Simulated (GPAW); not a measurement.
# Band structure of MoS₂

MoS₂, hexagonal, space group P6̄m2 (No. 187); a = 3.184 Å and c = 17.335 Å. The bands below were calculated in GPAW with the LDA functional (a plane-wave cutoff of 450 eV). Dots are the computed points. Zero is the top of the valence band.

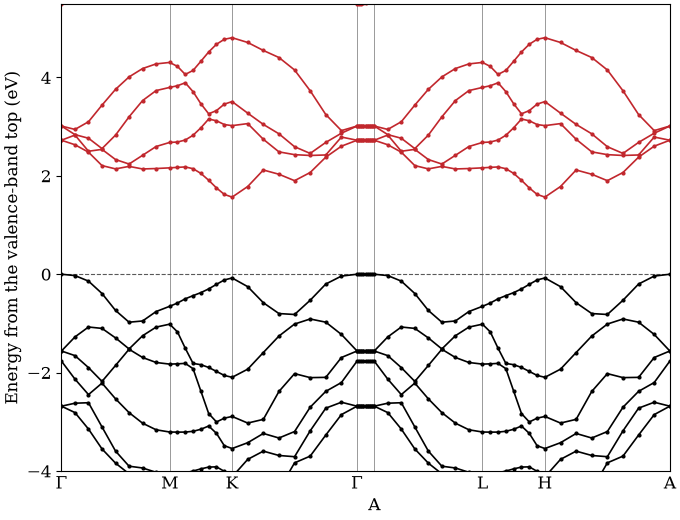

On the lines shown, the highest filled state is at Γ and A, the lowest empty one at K and H. That makes an indirect gap of 1.57 eV. Vertical transitions start at 1.64 eV, at K and H. Gaps from LDA tend to fall short of measured ones, often by a third or more. The run leaves out spin–orbit coupling, which splits some of these bands by up to a few tenths of an eV.

Measured cost of this study's runs, whether or not they are used above (GPAW, LDA, MoS2, 3 atoms, cutoff 450 eV), all on 8 MPI ranks of Intel Xeon 6975P-C (Granite Rapids), shared host:

| run | k-mesh | wall time |
| --- | --- | --- |
| SCF | 9×9×2 | 8.4 s |
| bands | – | 17 s |

Each time is that of one step. Some steps read the files of earlier runs, which need not all be listed here.
